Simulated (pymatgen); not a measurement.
# MnFeAs: X-ray and neutron lines compared

MnFeAs in the tetragonal space group P4/nmm, a = 3.743 Å and c = 5.995 Å. Both patterns were computed from this one structure by kinematic theory, for X-rays of 0.7293 Å and neutrons of 1.1545 Å (nuclear scattering alone). The axis Q = 4π sin θ/λ doesn’t depend on the wavelength, so lines of the same planes stand at the same place.

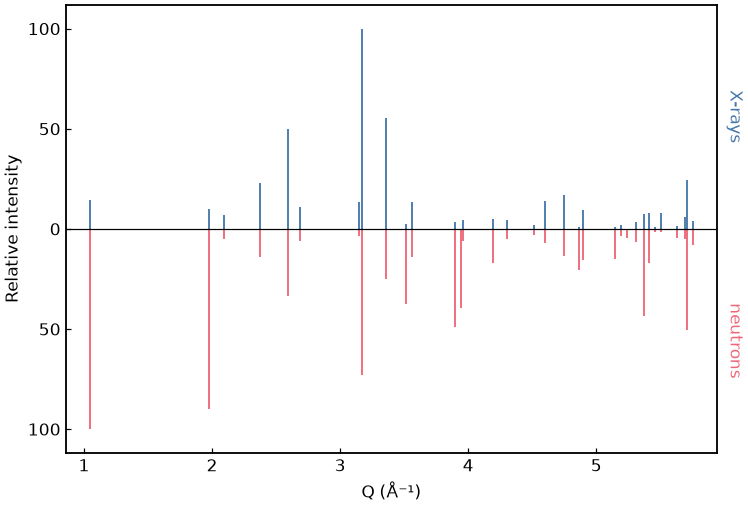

In the range that both cover, (112) (d = 1.984 Å) is the strongest line with X-rays and (001) (d = 5.995 Å) with neutrons. (001) goes from 14 % with X-rays to 100 % with neutrons. (200) goes from 55 % with X-rays to 25 % with neutrons. X-rays scatter from electrons, so As with 33 of them outweighs Mn with 25, and the atoms' scattering falls off towards high Q. Neutrons scatter from nuclei, without such a fall-off, and with scattering lengths that have nothing to do with the number of electrons: 6.6 fm for As, 9.4 fm for Fe and −3.7 fm for Mn. The negative sign of Mn means a phase opposite to that of the other nuclei. The X-ray pattern was computed with B factors of 0.5 to 0.6 Å², the neutron pattern with the atoms at rest. Both patterns are scaled to their strongest line in the range shown; lines under about 0.5 % are missing.

Wall times of the underlying runs (pymatgen, MnFeAs), all on 1 thread of Arm Neoverse N1, shared host:

| run | wall time |
| --- | --- |
| X-ray powder pattern | 2 s |
| neutron powder pattern | 1.9 s |
